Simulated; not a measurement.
**Run report: P, single-point calculation**

The run: single-point calculation of P (Pmna, 4 atoms in the cell). Method and program: DFT PBEsol, scalar-relativistic, plane waves, PAW, no spin polarisation.

The structure derives from a Materials Project entry. It belongs to a series of runs on one base structure; here: band edges sought over the zone.

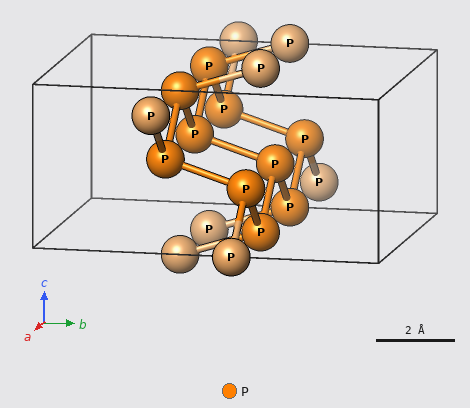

The structure as given in the input (ball-and-stick view of the 2 × 1 repeat of the cell, with the vacuum cut short, seen slightly off an axis; neighbours outside the cell are drawn fainter). An atom can appear more than once, as a periodic image. Near neighbours in the periodic cell (some may lie outside the picture): P has 3 P at 2.23 to 2.24 Å.

### Input
```yaml
crystal:
  lattice:
    - [3.3828980872, 0.0, 0.0]
    - [0.0, 35.9209893892, 0.0]
    - [0.0, 0.0, 4.294476917]
  atoms:
    - { symbol: P, position: [0.0, 0.9704242032, 0.5788128389] }
    - { symbol: P, position: [0.0, 0.0295757968, 0.4211871611] }
    - { symbol: P, position: [0.5, 0.0295757968, 0.0788128389] }
    - { symbol: P, position: [0.5, 0.9704242032, 0.9211871611] }
basis:
  ecutwfc: 420
kpoints:
  mp_grid: { grid: [8, 1, 6] }
  band_path: { path: [VBM, CBM], npoints: 2 }
hamiltonian:
  xc: pbesol
scf:
  occupations: { method: gaussian, width: 0.02 }
output:
  forces: true
  stress: true
  eigenvalues: true
checkpoint:
  read: start.run
  write: ck
  compress: false
  write_wavefunctions: false
  write_every: 100000
```

Command:
```bash
dft run input.yaml --threads 1 --pin off --max-ram 2560MiB --backend cpu --events-out ev --progress --plain --runs-dir out
```

### Log
```
Engine: dft, aarch64-unknown-linux-gnu
Pseudopotentials: kind: paw
Pseudopotential: P, paw, valence charge 5, recommended cutoff 420 eV (normal), P.paw
Functional definition: PBEsol
  exchange = pbesol_x
  correlation = pbesol_c
Crystal: 4 atoms, lattice volume = 521.852 Å³
Basis set: ecut = 420 eV, 10269 PW (Γ), exchange–correlation on 48×486×60 points (8 copies of the dense FFT grid, shifted against one another)
Bands: 14, of which v1, the nominal top of the filled ones, is band 10 counted from 1 (9 counted from 0)
Symmetry: 8 space group operations
Space group: Pmna (ITA 53), of the structure as read, at distance tolerance 8.1e-5 Å
k-points: 20 of 48
Non-local potential: P, projectors of the file, l = 0: 2, l = 1: 2, l = 2: 2
PAW form: soft (Blöchl's): semilocal exchange-correlation on the pseudo side does not see the compensation charge
PAW frozen core: P, regenerated for the run's functional, and the local potential with it (the file was generated under x = pbe(κ = 0.804, μ = 0.2195149727645171), c = pbe(β = 0.06672455060314922))
PAW one-centre angular grid: P, 110 points (default); XC on 64 Gauss nodes
Initial density: read from a saved state, or passed on in memory by an earlier SCF of this step, an earlier step, the calling program or the single point that the run made first
Initial wavefunctions: pseudopotential atomic-orbital guess
Functional: x = pbesol(κ = 0.804, μ = 0.12345679012345678), c = pbesol(β = 0.046)
iter 1 solved again at ethr=5.82e-7 eV; its pass at ethr=3.10e-3 eV (dr2=1.16e-4 eV) is discarded
SCF iter   1: F=—  HF=-2959.896005 eV  |F-HF|=—  |Δ(HF+E_count)|=         —  Δρ=2.79e-7  dr2=1.33e-10  ethr=5.82e-7  ⟨swp⟩=3.7  Hψ=3560  notcnv=0
eigensolver tolerance schedule: the retry pair's looser diagonalisation over-reported the residual by 876019.65 of it (diagonalisation noise at an unbounded share of the residual, at the tolerance the schedule requests for it); recorded, not acted on — ethr = c·dr2/N_el stays at c = 1.0e-1
preconditioner: auto → Resta (q_TF=auto, 1.584 Å⁻¹)  ε∞=1.7  [insulator: Δε(μ)=0.700 eV  Ē_g=8.778 eV  σ=0.020 eV  W_gap=1.00  n_scr=32 (ndim 8)  ℏωp=7.3 eV  f_vac=0.806  D(μ)=0.00/eV (n_scr^D=0)  ε∞_Penn≈1.7  vacuum switching on, ρ_ref=5.6e-3 e/Å³]
SCF iter   2: F=—  HF=-2959.896043 eV  |F-HF|=—  |Δ(HF+E_count)|=   3.81e-5  Δρ=1.37e-7  dr2=6.07e-11  ethr=1.00e-12  ⟨swp⟩=9.7  Hψ=1744  notcnv=0
SCF iter   3: F=-2959.896043 eV  HF=-2959.896043 eV  |F-HF|=8.19e-12  |Δ(HF+E_count)|=  4.55e-13  Δρ=9.12e-8  dr2=1.80e-11  ethr=1.00e-12  ⟨swp⟩=1.0  Hψ=640  notcnv=0
SCF 1 converged in 3 iterations: F = -2959.896043 eV  dr2 = 1.80e-11
  greatest PAW one-centre occupation: 0.807 electrons in one spin orbital (limit 2), on the P atom at site 3 (counted from 0), in its partial waves of l = 0
NSCF: frozen V_eff on 16 k-points
NSCF: frozen V_eff on 16 k-points
NSCF: frozen V_eff on 3 k-points
NSCF: frozen V_eff on 13 k-points
NSCF: frozen V_eff on 9 k-points
NSCF: frozen V_eff on 6 k-points
NSCF: frozen V_eff on 8 k-points
NSCF: frozen V_eff on 4 k-points
NSCF: frozen V_eff on 5 k-points
NSCF: frozen V_eff on 1 k-points
NSCF: frozen V_eff on 5 k-points
NSCF: frozen V_eff on 1 k-points
NSCF: frozen V_eff on 3 k-points
SCF converged after 3 iterations
Free energy (F): -2959.896043 eV
Harris-Foulkes:  -2959.896043 eV  (|F-HF|=8.19e-12)
Internal energy: -2959.896043 eV  (E = F + TS)
E sigma→0 (E₀):  -2959.896043 eV
Fermi energy:    -2.733016 eV
--- Per-component energies (eV) ---
  E_band       = -187.435331
  E_kinetic    = 278.919678
  E_local      = -11895.896021  (includes V_loc(G=0)·N_el)
  E_nonlocal   = 136.274162
  E_hartree    = 5782.252530
  E_xc         = -242.466937
  E_vxc        = -240.684078  (∫ρ·V_xc dr)
  E_paw        = -2216.431662  (= ΣΔE_a)
  E_vpaw       = -30.554090  (= ΣTr[D̂ρ^β])
  E_aug_tail   = 0.000012  (compensation charges beyond the density's cutoff)
  E_ewald      = 5197.267810
  E_core_change = 0.184384  (= ΣΔE_core)
  E_smearing   = -0.000000  (= −TS)
  E_closure    = 0.000000  (closes the sum)
  Σ components = -2959.896043   (vs F -2959.896043, Δ=0.00e0)
--- Forces (eV/Å), atoms counted from 1 ---
  atom   1  P      0.00000000    -0.00031640    -0.00030221
  atom   2  P      0.00000000     0.00031640     0.00030221
  atom   3  P      0.00000000     0.00031640    -0.00030221
  atom   4  P      0.00000000    -0.00031640     0.00030221
  max |Σ_I F_I| component: 5.42e-20 eV/Å
--- Stress (GPa, compression-positive) ---
       -0.606771      -0.000000      -0.000000
       -0.000000       0.000410      -0.000000
       -0.000000      -0.000000      -0.006439
  P = ⅓ Tr σ = -0.2043 GPa (-2.043 kbar)
--- Band table (eV; the first three rows and the last of 20) ---
  k-point 0: bands = ["-18.3283", "-15.5255", "-12.0499", "-8.9038", "-7.8479", "-7.4379", "-7.0438", "-5.1958", "-4.9874", "-3.0831", "-2.3829", "-2.0420", "-0.8491", "0.1775"]
  k-point 1: bands = ["-18.1638", "-15.6699", "-12.2954", "-9.4976", "-7.4736", "-7.1490", "-6.9104", "-5.2672", "-4.1293", "-3.9377", "-1.8905", "-1.6422", "-1.1800", "-0.1292"]
  k-point 2: bands = ["-17.6885", "-16.1937", "-12.3446", "-10.6995", "-7.0648", "-6.5372", "-5.7849", "-5.5387", "-5.0433", "-3.1830", "-1.7489", "-1.5276", "-0.5391", "-0.4238"]
  k-point 19: bands = ["-15.1302", "-15.1302", "-12.9458", "-12.9458", "-8.2312", "-8.2312", "-8.1674", "-8.1674", "-4.5755", "-4.5755", "-0.7498", "-0.7498", "1.5118", "1.5118"]
```

### Key numbers

```json
{"quantity": "outcome", "value": "converged"}
{"quantity": "space group (tolerance 0.01 Å)", "value": "Pmna (53)"}
{"quantity": "electrons treated", "value": "20"}
{"quantity": "free energy", "value": "−2959.8960 eV"}
{"quantity": "Fermi energy", "value": "−2.733 eV"}
{"quantity": "gap on the k-point mesh", "value": "0.70 eV"}
{"quantity": "gap on the band path", "value": "0.70 eV"}
{"quantity": "pressure", "value": "−0.20 GPa"}
{"quantity": "largest force (length of the vector)", "value": "under 0.001 eV/Å"}
{"quantity": "hardware", "value": "1 thread of Arm Neoverse V2, 24 GiB of memory available, shared host"}
{"quantity": "wall time", "value": "22 s"}
{"quantity": "peak memory", "value": "0.55 GiB"}
```
